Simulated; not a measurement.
**H₃ (doublet): trial inputs and their diagnosis at distance H1–H2 along a hydrogen transfer = 0.967 Å**

2 inputs are run for H₃ (doublet) as typed; the log has to tell whether the result can be used and what must change.

The runs use an electronic-structure code, Gaussian basis; the settings change from run to run.

## Step 1: The geometry

The geometry derives from fragments relaxed apart (PBE0/def2-TZVP) and kept rigid, so it is no stationary point. A hydrogen atom is moved between rigid fragments.

3 atoms, charge 0, spin multiplicity 2.

Atoms are counted from 1 here; the program's logs count them from 0.

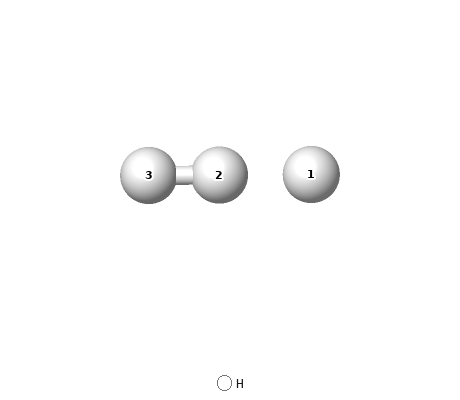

The geometry (hydrogen white); atoms are numbered from 1 in the order of the file.

Geometry (Å):

```
H     0.0000    0.0000   -0.8930
H     0.0000    0.0000    0.0740
H     0.0000    0.0000    0.8190
```

## Step 2: Try 1

Contents of in.yaml:

```yaml
crystal:
  periodic: [false, false, false]
  atoms:
    - {symbol: H, position_ang: [0.000000, 0.000000, -0.893000]}
    - {symbol: H, position_ang: [0.000000, 0.000000, 0.074000]}
    - {symbol: H, position_ang: [0.000000, 0.000000, 0.819000]}
basis:
  gaussian: {orbitals: pcseg-2}
magnetization: {spin_polarized: false, initial_magnetization: 1}
correlation: {method: mp4, electrons: all}
scf: {lower_state_search: full}
```

The run is started by

```bash
> dft run in.yaml --threads 1 --pin off --events-out ev --progress --plain --max-ram 2393MiB
```

The log of the run:

```text
Error: YAML parse error: error: line 10 column 23: unknown variant `mp4`, expected one of mp2, rpa, ccsd, ccsd_t, bccd, bccd_t, ccsdt, ccsdt_q, ccsdt_q_b, ccsdtq, fci, sc_nevpt2, fic_nevpt4_sd, fic_mrcisd_q, fic_mrcisd_q_relaxed
  --> <input>:10:23
   |
 8 |   gaussian: {orbitals: pcseg-2}
 9 | magnetization: {spin_polarized: false, initial_magnetization: 1}
10 | correlation: {method: mp4, electrons: all}
   |                       ^ unknown variant `mp4`, expected one of mp2, rpa, ccsd, ccsd_t, bccd, bccd_t, ccsdt, ccsdt_q, ccsdt_q_b, ccsdtq, fci, sc_nevpt2, fic_nevpt4_sd, fic_mrcisd_q, fic_mrcisd_q_relaxed
11 | scf: {lower_state_search: full}
   |
```

It took 0.03 s on 1 thread of Arm Neoverse V2, shared host.

What is wrong: The run was refused. The method's name isn't one that the program knows. Fix: name one from the list in the message.

## Step 3: Try 2

Contents of in.yaml:

```yaml
crystal:
  periodic: [false, false, false]
  atoms:
    - {symbol: H, position_ang: [0.300000, 0.050000, 0.124000]}
    - {symbol: H, position_ang: [0.000000, 0.000000, 0.074000]}
    - {symbol: H, position_ang: [0.000000, 0.000000, 0.819000]}
basis:
  gaussian: {orbitals: cc-pVDZ}
magnetization: {spin_polarized: true, initial_magnetization: 1}
correlation: {method: bccd, electrons: outside_noble_gas}
```

Launched as before.

The log of the run (excerpt; [...] marks lines left out):

```text
Functional definition: HF
  name "HF"
  cite "Fock, Z. Phys. 61, 126 (1930) doi:10.1007/BF01340294"
  parent pbe
[...]
126 factors; integrals over basis functions are off by at most 8.9e-4 eV
[...]
a density is far from that of the atoms, so the factors are made again for it
130 factors; integrals over basis functions are off by at most 7.7e-4 eV
[...]
mean field -26.35451157 eV, -0.9685104365 hartree, gradient 5.8e-7 eV, S^2 0.751170; 1 other end points of the search recorded, 0 dependent functions left out
reference -26.35451157 eV, -0.9685104365 hartree; 2, 1 occupied and 13, 14 virtual orbitals, 130 factors
second order -0.80443886 eV of doubles, -0.00000000 eV of singles
cycle   1  -0.95425918 eV  change   -1.5e-1 eV  update   1.9e-2
[...]
cycle   9  -0.99684630 eV  change    1.6e-6 eV  update   5.8e-7
Total energy: -27.35135787 eV, -1.0051438621 hartree
```

Wall time 0.15 s (1 thread of Arm Neoverse V2, shared host).

What is wrong: The run converged, which proves nothing about the input. One atom lies on top of another. The shortest distance is 0.31 Å, against 0.74 Å in the geometry of step 1. Its energy belongs to another geometry. Cure: restore its position.

## Step 4: How the runs ended

| try | level | ended | cause | time |
| --- | --- | --- | --- | --- |
| 1 | 'mp4'/pcseg-2 | refused | the method's name isn't one that the program knows | 0.03 s |
| 2 | BCCD on UHF/cc-pVDZ | converged | one atom lies on top of another | 0.15 s |

1 refused, 1 converged. The input that converges on a wrong geometry or spin is the dangerous one: no error points at it, so geometry and ⟨S²⟩ have to be checked.
